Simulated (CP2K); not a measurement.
# CH6Ge (methyl germane) at PBE/TZV2P-MOLOPT-PBE-GTH (core potential)

Aim: a single-point energy of CH6Ge (methyl germane). 

The calculation is run with CP2K 2026.2.

2 further runs of the same task are left out: 2 set aside as unsound or not needed.

**What was measured.**

From NIST CCCBDB, for the gas: dipole moment 0.64 D.

The results are compared with them further down.

### 1 The system as given

CH6Ge has 8 atoms, charge 0, and is taken as a singlet. As SMILES, `[CH3][GeH3]`. The coordinates come from a PBE0-D4/def2-TZVP relaxation.

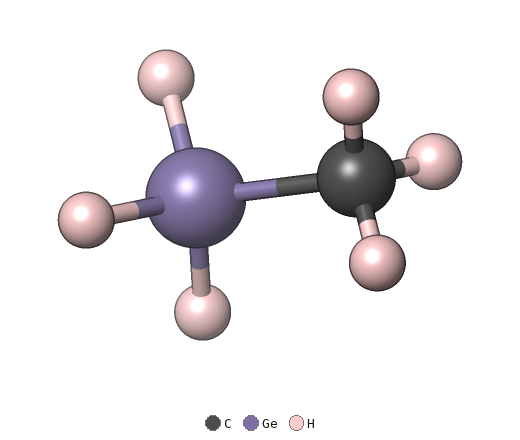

The structure, seen from a chosen angle (carbon dark grey, germanium purple, hydrogen pink).

### 2 The energy at PBE/TZV2P-MOLOPT-PBE-GTH (core potential)

calc.inp reads:

```
&GLOBAL
  PROJECT_NAME calc
  RUN_TYPE ENERGY
  PRINT_LEVEL MEDIUM
&END GLOBAL

&FORCE_EVAL
  METHOD QS
  &DFT
    BASIS_SET_FILE_NAME BASIS_MOLOPT_UZH
    POTENTIAL_FILE_NAME POTENTIAL_UZH
    # Quickstep
    &QS
      METHOD GPW
      EPS_DEFAULT 1.0E-10
    &END QS
    # real-space grids
    &MGRID
      CUTOFF 400
      REL_CUTOFF 50
      NGRIDS 4
    &END MGRID
    # isolated system
    &POISSON
      PERIODIC NONE
      POISSON_SOLVER MULTIPOLE
    &END POISSON
    &SCF
      SCF_GUESS ATOMIC
      EPS_SCF 1.0E-06
      MAX_SCF 150
      ADDED_MOS 3
      &DIAGONALIZATION
        ALGORITHM STANDARD
      &END DIAGONALIZATION
      &MIXING
        METHOD BROYDEN_MIXING
        ALPHA 0.3
        NBUFFER 4
      &END MIXING
    &END SCF
    &XC
      &XC_FUNCTIONAL PBE
      &END XC_FUNCTIONAL
    &END XC
    &PRINT
      &MOMENTS
        PERIODIC F
        REFERENCE COM
        MAX_MOMENT 1
      &END MOMENTS
      &MO ON
        ENERGIES T
        OCCUPATION_NUMBERS T
        NDIGITS 6
        &EACH
          QS_SCF 0
        &END EACH
        ADD_LAST NUMERIC
      &END MO
      &HIRSHFELD OFF
      &END HIRSHFELD
    &END PRINT
  &END DFT
  &SUBSYS
    &CELL
      ABC 10.2 9.5 10.4
      PERIODIC NONE
    &END CELL
    &COORD
      C     -0.310900     0.190300    -0.971400
      Ge     0.296900    -0.181900     0.846700
      H     -1.380100     0.404200    -0.976500
      H      0.218800     1.052200    -1.378400
      H     -0.124600    -0.669400    -1.616000
      H      0.030700     1.028200     1.760100
      H      1.807100    -0.479600     0.857700
      H     -0.445700    -1.401200     1.422100
    &END COORD
    &TOPOLOGY
      &CENTER_COORDINATES
      &END CENTER_COORDINATES
    &END TOPOLOGY
    &KIND C
      BASIS_SET TZV2P-MOLOPT-PBE-GTH-q4
      POTENTIAL GTH-PBE-q4
    &END KIND
    &KIND Ge
      BASIS_SET TZV2P-MOLOPT-PBE-GTH-q4
      POTENTIAL GTH-PBE-q4
    &END KIND
    &KIND H
      BASIS_SET TZV2P-MOLOPT-PBE-GTH-q1
      POTENTIAL GTH-PBE-q1
    &END KIND
  &END SUBSYS
&END FORCE_EVAL
```

Launch:

```bash
$ OMP_NUM_THREADS=1 cp2k.psmp calc.inp > calc.out
```

The program printed:

```text
CP2K| version string:                                       CP2K version 2026.2
[...]
 GLOBAL| Method name                                                        CP2K
[...]
 GLOBAL| Run type                                                         ENERGY
[...]
 DFT| Spin restricted Kohn-Sham (RKS) calculation                            RKS
 DFT| Multiplicity                                                             1
[...]
 DFT| Charge                                                                   0
[...]
 FUNCTIONAL| PBE:
 QS| Method:                                                                 GPW
[...]
 QS| Density cutoff [a.u.]:                                                200.0
[...]
 QS| Relative density cutoff [a.u.]:                                        25.0
[...]
                             - Atoms:                                          8
[...]
                             - Spherical basis functions:                    142
[...]
 Number of electrons:                                                         14
[...]
     1 NoMix/Diag. 0.30E+00    1.2     1.10400448       -12.6225128834 -1.26E+01
[...]
    27 Broy./Diag. 0.30E+00    1.5     0.00000038       -13.1342444383 -8.57E-07
  *** SCF run converged in    27 steps ***
[...]
  Overlap energy of the core charge distribution:               0.00000284557700
  Self energy of the core charge distribution:                -30.12104452968725
  Core Hamiltonian energy:                                      9.06523492353964
  Hartree energy:                                              12.93331568454613
  Exchange-correlation energy:                                 -5.01175336229746
  Total energy:                                               -13.13424443832194
[...]
                     Mulliken Population Analysis
 #  Atom  Element  Kind  Atomic population                           Net charge
       1     C        1          4.026389                             -0.026389
       2     Ge       2          3.685672                              0.314328
       3     H        3          0.994569                              0.005431
       4     H        3          0.994325                              0.005675
       5     H        3          0.994408                              0.005592
       6     H        3          1.101699                             -0.101699
       7     H        3          1.101295                             -0.101295
       8     H        3          1.101643                             -0.101643
 # Total charge                             14.000000                  0.000000
[...]
  Dipole moment [Debye]
    X= -0.2358827E+00 Y=  0.1461673E+00 Z= -0.7146690E+00  Total=      0.7666533
 ENERGY| Total FORCE_EVAL ( QS ) energy [hartree]            -13.134244438321943
[...]
```

Run time: 40 s. Hardware: 1 thread of Arm Neoverse V1, shared host; peak memory 1.1 GiB.

### 3 What came out

At PBE/TZV2P-MOLOPT-PBE-GTH (core potential):

| quantity | value |
| --- | --- |
| total energy | -13.13424 Eh |
| dipole moment | 0.77 D |
| HOMO energy | -7.63 eV |
| LUMO energy | 0.32 eV |
| HOMO–LUMO gap | 7.95 eV |

The measured dipole moment is 0.64 D (NIST CCCBDB); the computed value is 0.13 D (20 %) too high.
